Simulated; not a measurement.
## Molecular dynamics of C6H8Si (part 1 of 3)

System: C6H8Si, SMILES [SiH3]c1ccccc1.
Method: RKS BLYP/def2-SVP.

The geometry comes from this level: PBE0-D4/def2-TZVP.

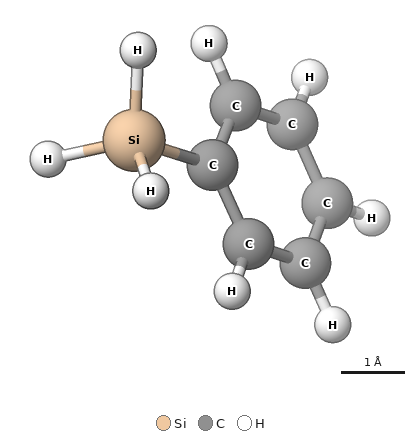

*The input geometry (ball-and-stick view, seen at a tilt).*

### The input
```yaml
crystal:
  periodic: [false, false, false]
  atoms:
    - {symbol: Si, position_ang: [-0.316045, 0.438446, 2.405872]}
    - {symbol: C, position_ang: [-0.066153, 0.115966, 0.583861]}
    - {symbol: C, position_ang: [0.880399, -0.810530, 0.143323]}
    - {symbol: C, position_ang: [1.047380, -1.073221, -1.207759]}
    - {symbol: C, position_ang: [0.268644, -0.409446, -2.144086]}
    - {symbol: C, position_ang: [-0.674292, 0.517606, -1.725439]}
    - {symbol: C, position_ang: [-0.837715, 0.777021, -0.373325]}
    - {symbol: H, position_ang: [-0.775558, 1.837555, 2.613175]}
    - {symbol: H, position_ang: [0.959820, 0.217772, 3.137356]}
    - {symbol: H, position_ang: [-1.342036, -0.474514, 2.980286]}
    - {symbol: H, position_ang: [1.501700, -1.333164, 0.864107]}
    - {symbol: H, position_ang: [1.789012, -1.794937, -1.531174]}
    - {symbol: H, position_ang: [0.399628, -0.611670, -3.201131]}
    - {symbol: H, position_ang: [-1.281558, 1.042239, -2.454464]}
    - {symbol: H, position_ang: [-1.575226, 1.510076, -0.061202]}
basis:
  gaussian: {orbitals: def2-SVP}
hamiltonian: {xc: {name: BLYP}}
md: {timestep: 1 fs, n_steps: 30, ensemble: nvt_nose_hoover, temperature: 700, initial_velocities: maxwell_boltzmann, seed: 985}
```

Command:
```bash
dft run in.yaml --threads 4 --pin off --events-out ev --progress --plain --max-ram 11315MiB
```

### Output
```
Functional definition: BLYP
  name "BLYP"
  cite "Becke, Phys. Rev. A 38, 3098 (1988) doi:10.1103/PhysRevA.38.3098"
  cite "Lee, Yang & Parr, Phys. Rev. B 37, 785 (1988) doi:10.1103/PhysRevB.37.785"
  parameter beta = 0.0042
  parameter a = 0.04918
  parameter b = 0.132
  parameter c = 0.2533
  parameter d = 0.349
  exchange = b88_x(beta = beta)
  correlation = lyp_c(a = a, b = b, c = c, d = d)
1608 factors; their error is unknown
mean field evaluation 1: about -14207.2276 eV, gradient 6.4e1 eV
mean field evaluation 2: about -14189.4385 eV, gradient 1.1e2 eV
mean field evaluation 4: about -14219.3721 eV, gradient 5.9e0 eV
mean field evaluation 8: about -14219.4603 eV, gradient 2.1e-1 eV
mean field evaluation 16: about -14219.3520 eV, gradient 3.2e-4 eV
mean field -14219.35197374 eV, -522.5515468121 hartree, gradient 1.9e-5 eV, S^2 0.000000; 0 other end points of the search recorded, 0 dependent functions left out
the calculation of the forces begins
reference -14219.35234659 eV, -522.5515605139 hartree; 29, 29 occupied and 113, 113 virtual orbitals, 1608 factors
md step     0: t =     0.00 fs  T =   700.0 K  F+E_penalty+E_count = -14219.35197374 eV  E_kin = 1.176266 eV  conserved = -14218.17570775 eV  (31 SCF iters)
these checks for a lower state are left out or cut short: starts, cluster_reference, orbital_swaps, neighbouring_geometries, increment
1608 factors; their error is unknown
mean field -14219.28007702 eV, -522.5489046562 hartree, gradient 2.5e-5 eV, S^2 0.000000; 0 other end points of the search recorded, 0 dependent functions left out
the calculation of the forces begins
reference -14219.28045117 eV, -522.5489184060 hartree; 29, 29 occupied and 113, 113 virtual orbitals, 1608 factors
md step     1: t =     1.00 fs  T =   660.5 K  F+E_penalty+E_count = -14219.28007702 eV  E_kin = 1.109851 eV  conserved = -14218.17022778 eV  (31 SCF iters)
[... from here on the SCF iterations and repeated set-up lines of each step are left out, up to the last step ...]
md step     2: t =     2.00 fs  T =   557.0 K  F+E_penalty+E_count = -14219.09749016 eV  E_kin = 0.935974 eV  conserved = -14218.16153254 eV  (32 SCF iters)
md step     3: t =     3.00 fs  T =   459.9 K  F+E_penalty+E_count = -14218.93105469 eV  E_kin = 0.772850 eV  conserved = -14218.15826760 eV  (32 SCF iters)
md step     4: t =     4.00 fs  T =   402.8 K  F+E_penalty+E_count = -14218.83571791 eV  E_kin = 0.676817 eV  conserved = -14218.15905140 eV  (33 SCF iters)
md step     5: t =     5.00 fs  T =   381.0 K  F+E_penalty+E_count = -14218.80122671 eV  E_kin = 0.640177 eV  conserved = -14218.16133617 eV  (32 SCF iters)
md step     6: t =     6.00 fs  T =   372.2 K  F+E_penalty+E_count = -14218.78974546 eV  E_kin = 0.625473 eV  conserved = -14218.16474737 eV  (32 SCF iters)
md step     7: t =     7.00 fs  T =   350.4 K  F+E_penalty+E_count = -14218.75340481 eV  E_kin = 0.588803 eV  conserved = -14218.16531348 eV  (32 SCF iters)
md step     8: t =     8.00 fs  T =   318.8 K  F+E_penalty+E_count = -14218.69433596 eV  E_kin = 0.535742 eV  conserved = -14218.15958205 eV  (33 SCF iters)
md step     9: t =     9.00 fs  T =   319.5 K  F+E_penalty+E_count = -14218.69430215 eV  E_kin = 0.536960 eV  conserved = -14218.15865222 eV  (33 SCF iters)
md step    10: t =    10.00 fs  T =   354.8 K  F+E_penalty+E_count = -14218.76193180 eV  E_kin = 0.596170 eV  conserved = -14218.16747355 eV  (32 SCF iters)
md step    11: t =    11.00 fs  T =   363.0 K  F+E_penalty+E_count = -14218.77765476 eV  E_kin = 0.609925 eV  conserved = -14218.16992987 eV  (33 SCF iters)
md step    12: t =    12.00 fs  T =   322.2 K  F+E_penalty+E_count = -14218.70163823 eV  E_kin = 0.541365 eV  conserved = -14218.16299471 eV  (33 SCF iters)
md step    13: t =    13.00 fs  T =   281.2 K  F+E_penalty+E_count = -14218.62716082 eV  E_kin = 0.472599 eV  conserved = -14218.15779852 eV  (33 SCF iters)
md step    14: t =    14.00 fs  T =   282.7 K  F+E_penalty+E_count = -14218.63063510 eV  E_kin = 0.475045 eV  conserved = -14218.15936508 eV  (33 SCF iters)
md step    15: t =    15.00 fs  T =   318.5 K  F+E_penalty+E_count = -14218.69366760 eV  E_kin = 0.535217 eV  conserved = -14218.16286060 eV  (33 SCF iters)
md step    16: t =    16.00 fs  T =   357.8 K  F+E_penalty+E_count = -14218.76150165 eV  E_kin = 0.601158 eV  conserved = -14218.16553073 eV  (33 SCF iters)
md step    17: t =    17.00 fs  T =   373.3 K  F+E_penalty+E_count = -14218.78870355 eV  E_kin = 0.627305 eV  conserved = -14218.16748758 eV  (33 SCF iters)
md step    18: t =    18.00 fs  T =   352.4 K  F+E_penalty+E_count = -14218.75023417 eV  E_kin = 0.592156 eV  conserved = -14218.16512138 eV  (33 SCF iters)
md step    19: t =    19.00 fs  T =   323.9 K  F+E_penalty+E_count = -14218.69306852 eV  E_kin = 0.544308 eV  conserved = -14218.15674997 eV  (54 SCF iters)
md step    20: t =    20.00 fs  T =   350.7 K  F+E_penalty+E_count = -14218.73652578 eV  E_kin = 0.589286 eV  conserved = -14218.15623563 eV  (33 SCF iters)
md step    21: t =    21.00 fs  T =   433.2 K  F+E_penalty+E_count = -14218.88434196 eV  E_kin = 0.727960 eV  conserved = -14218.16661545 eV  (33 SCF iters)
md step    22: t =    22.00 fs  T =   495.7 K  F+E_penalty+E_count = -14218.99162202 eV  E_kin = 0.832988 eV  conserved = -14218.17039628 eV  (33 SCF iters)
md step    23: t =    23.00 fs  T =   500.0 K  F+E_penalty+E_count = -14218.99255765 eV  E_kin = 0.840214 eV  conserved = -14218.16579724 eV  (32 SCF iters)
md step    24: t =    24.00 fs  T =   474.2 K  F+E_penalty+E_count = -14218.94386526 eV  E_kin = 0.796853 eV  conserved = -14218.16217153 eV  (33 SCF iters)
md step    25: t =    25.00 fs  T =   449.4 K  F+E_penalty+E_count = -14218.90052626 eV  E_kin = 0.755216 eV  conserved = -14218.16214014 eV  (33 SCF iters)
md step    26: t =    26.00 fs  T =   431.6 K  F+E_penalty+E_count = -14218.86923759 eV  E_kin = 0.725231 eV  conserved = -14218.16248556 eV  (33 SCF iters)
md step    27: t =    27.00 fs  T =   418.0 K  F+E_penalty+E_count = -14218.84529582 eV  E_kin = 0.702481 eV  conserved = -14218.16294307 eV  (33 SCF iters)
md step    28: t =    28.00 fs  T =   403.2 K  F+E_penalty+E_count = -14218.82032152 eV  E_kin = 0.677468 eV  conserved = -14218.16463550 eV  (32 SCF iters)
md step    29: t =    29.00 fs  T =   378.2 K  F+E_penalty+E_count = -14218.77589309 eV  E_kin = 0.635464 eV  conserved = -14218.16384323 eV  (33 SCF iters)
these checks for a lower state are left out or cut short: starts, cluster_reference, orbital_swaps, neighbouring_geometries, increment
1608 factors; their error is unknown
mean field evaluation 256: about -14218.7367 eV, gradient 2.2e-3 eV
mean field -14218.73671518 eV, -522.5289364771 hartree, gradient 8.9e-6 eV, S^2 0.000000; 0 other end points of the search recorded, 0 dependent functions left out
the calculation of the forces begins
reference -14218.73709294 eV, -522.5289503595 hartree; 29, 29 occupied and 113, 113 virtual orbitals, 1608 factors
1608 factors; their error is unknown
mean field -14218.73671518 eV, -522.5289364771 hartree, gradient 1.7e-5 eV, S^2 0.000000; 1 other end points of the search recorded, 0 dependent functions left out
the calculation of the forces begins
reference -14218.73709294 eV, -522.5289503595 hartree; 29, 29 occupied and 113, 113 virtual orbitals, 1608 factors
md step    30: t =    30.00 fs  T =   359.2 K  F+E_penalty+E_count = -14218.73671518 eV  E_kin = 0.603651 eV  conserved = -14218.15807993 eV  (33 SCF iters)
```

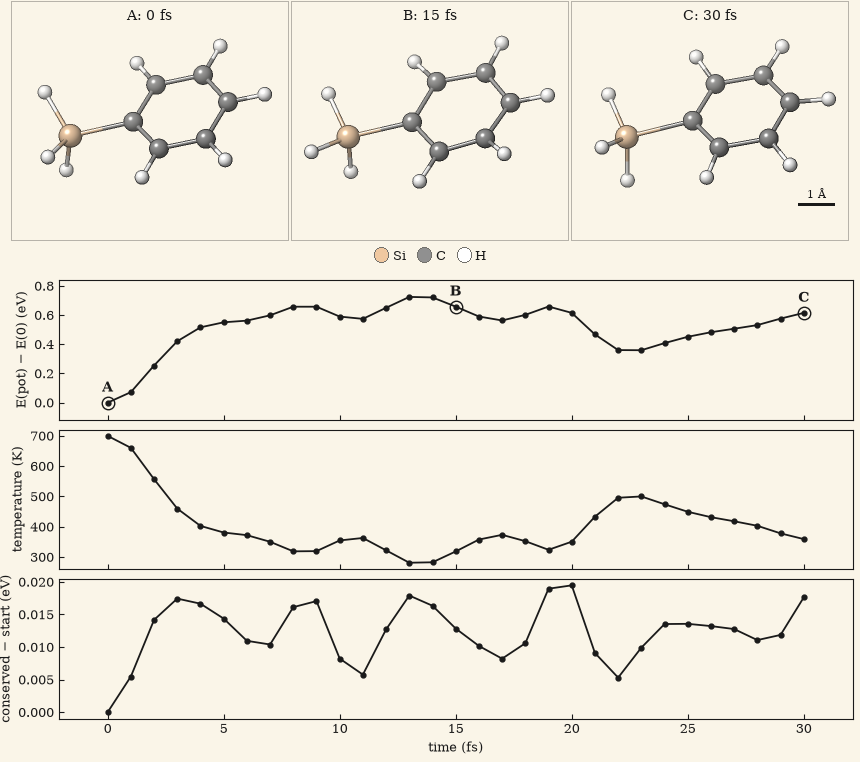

*Frames of the molecular dynamics (ball-and-stick, seen at a tilt) above the curves, on which the letters mark them.*

The trajectory kept here has 31 frames over 30 fs. The temperature starts at 700 K, ranges from 281 to 700 K and averages 401 K over the second half. The potential energy ends 0.615 eV above its first value. The conserved quantity stays within 0.019 eV. After an unweighted best fit of the last frame on the first, the root-mean-square displacement is 0.23 Å, and H8 has moved furthest (0.46 Å).

```
Total energy: -14218.73709294 eV, -522.5289503595 hartree
Atom 0 at    -0.380963     0.445022     2.509657 Å, force     0.905097     0.731312    -2.270637 eV/Å
Atom 1 at    -0.002638     0.152384     0.573931 Å, force     0.720247    -0.561767     2.060233 eV/Å
Atom 2 at     0.917577    -0.792023     0.105223 Å, force    -0.848449     0.200688    -2.751549 eV/Å
Atom 3 at     1.071531    -1.104518    -1.301671 Å, force     0.306226    -0.719862     1.429557 eV/Å
Atom 4 at     0.254351    -0.441158    -2.203218 Å, force    -1.562184    -0.099394    -0.284177 eV/Å
Atom 5 at    -0.728981     0.500673    -1.732638 Å, force     2.264755    -1.007612    -0.947849 eV/Å
Atom 6 at    -0.730147     0.817064    -0.380821 Å, force    -1.018187     1.146512    -1.308465 eV/Å
Atom 7 at    -1.203528     1.710039     2.577898 Å, force     0.080650    -0.240930     0.238528 eV/Å
Atom 8 at     0.930927     0.525375     3.173173 Å, force     0.374559     0.293723     0.423656 eV/Å
Atom 9 at    -1.004008    -0.732555     3.037638 Å, force    -0.855898    -0.916017     0.525673 eV/Å
Atom 10 at     1.451447    -1.405100     0.733785 Å, force     1.622439    -1.541418     2.121625 eV/Å
Atom 11 at     1.718834    -1.997397    -1.610785 Å, force    -0.510068     1.226094     0.303475 eV/Å
Atom 12 at     0.200887    -0.793109    -3.244221 Å, force     0.222411     0.261541    -0.184970 eV/Å
Atom 13 at    -1.291442     1.016902    -2.502947 Å, force    -0.568228     0.418101    -0.034327 eV/Å
Atom 14 at    -1.265972     1.706949    -0.138229 Å, force    -1.133370     0.809031     0.679228 eV/Å
Dipole moment:    -0.048416    -0.035208    -0.016016 e Å
```

### Trajectory as extended XYZ (Å, eV, eV/Å), 31 frames, from step=0 to step=30
```
15
Properties=species:S:1:pos:R:3:forces:R:3 step=0 time_fs=0.0 energy=-14219.35197 temperature=700.0
Si   -0.3160    0.4384    2.4059   -0.0229   0.0567   0.2509
C    -0.0662    0.1160    0.5839   -0.0589   0.1269   0.5855
C     0.8804   -0.8105    0.1433    0.2776  -0.2438   0.3001
C     1.0474   -1.0732   -1.2078    0.3257  -0.3257  -0.1490
C     0.2686   -0.4094   -2.1441    0.0609  -0.0963  -0.4989
C    -0.6743    0.5176   -1.7254   -0.2728   0.2272  -0.3293
C    -0.8377    0.7770   -0.3733   -0.3321   0.3201   0.1173
H    -0.7756    1.8376    2.6132   -0.0831   0.2394   0.0633
H     0.9598    0.2178    3.1374    0.2096  -0.0339   0.1517
H    -1.3420   -0.4745    2.9803   -0.1883  -0.1587   0.1330
H     1.5017   -1.3332    0.8641    0.3287  -0.2791   0.3600
H     1.7890   -1.7949   -1.5312    0.3969  -0.3862  -0.1735
H     0.3996   -0.6117   -3.2011    0.0698  -0.1085  -0.5658
H    -1.2816    1.0422   -2.4545   -0.3248   0.2807  -0.3905
H    -1.5752    1.5101   -0.0612   -0.3862   0.3813   0.1452
15
Properties=species:S:1:pos:R:3:forces:R:3 step=1 time_fs=1.0 energy=-14219.28008 temperature=660.5
Si   -0.3134    0.4389    2.4084   -0.4222  -0.7274   0.3963
C    -0.0631    0.1167    0.5763    0.0728   0.0292   1.2980
C     0.8769   -0.8151    0.1510    1.2630  -0.9538   0.4421
C     1.0441   -1.0667   -1.2125   -0.1049   0.0620   0.6872
C     0.2629   -0.4197   -2.1443   -0.1694   0.4381  -0.4930
C    -0.6753    0.5238   -1.7287   -0.1996  -0.0861  -0.5966
C    -0.8304    0.7795   -0.3734   -1.0413   0.8397  -0.2284
H    -0.7936    1.8033    2.6116   -0.2395   0.7220   0.1008
H     0.9398    0.2496    3.1931    0.1854  -0.0790   0.0281
H    -1.3784   -0.4959    2.9882    0.3098   0.2063  -0.1348
H     1.5491   -1.3657    0.8748   -0.6029   0.4734  -0.4453
H     1.7883   -1.7483   -1.5306    1.0884  -1.0903  -0.4682
H     0.4098   -0.5996   -3.2009    0.0555  -0.1855  -0.6461
H    -1.2768    1.0171   -2.4950   -0.2566   0.2974  -0.0294
H    -1.5988    1.5078   -0.0678    0.0616   0.0541   0.0893
15
Properties=species:S:1:pos:R:3:forces:R:3 step=2 time_fs=2.0 energy=-14219.09749 temperature=557.0
Si   -0.3109    0.4391    2.4111   -0.6770  -1.3048   0.5480
C    -0.0600    0.1174    0.5698    0.1901  -0.0621   1.8969
C     0.8744   -0.8204    0.1590    1.9332  -1.3840   0.2848
C     1.0407   -1.0601   -1.2167   -0.1472   0.0506   1.3093
C     0.2571   -0.4296   -2.1450   -0.3502   0.9000  -0.7158
C    -0.6766    0.5299   -1.7325   -0.2141  -0.3312  -0.9208
C    -0.8239    0.7827   -0.3736   -1.6685   1.2654  -0.5465
H    -0.8140    1.7760    2.6111   -0.3717   1.0878   0.1212
H     0.9216    0.2807    3.2491    0.1078  -0.1141  -0.1300
H    -1.4119   -0.5154    2.9947    0.6964   0.4712  -0.3291
H     1.5908   -1.3938    0.8812   -1.2499   0.9715  -0.8934
H     1.7980   -1.7120   -1.5345    1.3839  -1.3781  -0.5865
H     0.4206   -0.5892   -3.2068    0.0113  -0.2188  -0.4916
H    -1.2745    0.9947   -2.5358   -0.1222   0.2689   0.4074
H    -1.6217    1.5061   -0.0736    0.4782  -0.2222   0.0460
15
Properties=species:S:1:pos:R:3:forces:R:3 step=3 time_fs=3.0 energy=-14218.93105 temperature=459.9
Si   -0.3086    0.4388    2.4140   -0.8570  -1.5583   0.7091
C    -0.0567    0.1181    0.5649    0.2801  -0.1374   2.3194
C     0.8735   -0.8269    0.1673    2.2464  -1.5107  -0.0891
C     1.0373   -1.0535   -1.2198    0.4117  -0.4753   1.5801
C     0.2510   -0.4388   -2.1462   -0.4555   1.2740  -1.0809
C    -0.6779    0.5358   -1.7371   -0.2450  -0.5526  -1.1793
C    -0.8187    0.7869   -0.3743   -2.0723   1.4831  -0.8196
H    -0.8379    1.7590    2.6117   -0.4269   1.2257   0.1099
H     0.9043    0.3107    3.3038    0.0060  -0.1431  -0.3072
H    -1.4386   -0.5303    2.9981    0.9598   0.6322  -0.4492
H     1.6205   -1.4125    0.8791   -1.5843   1.2090  -1.0232
H     1.8209   -1.6890   -1.5440    1.0415  -1.1124  -0.4399
H     0.4315   -0.5810   -3.2174   -0.0613  -0.2262  -0.1728
H    -1.2734    0.9750   -2.5727   -0.0013   0.2563   0.8018
H    -1.6400    1.5023   -0.0789    0.7582  -0.3644   0.0410
```

The run behind this (15 atoms in its input) took 62 s of wall time on 4 threads of Arm Neoverse V2. The host was shared, and the program was a development build.
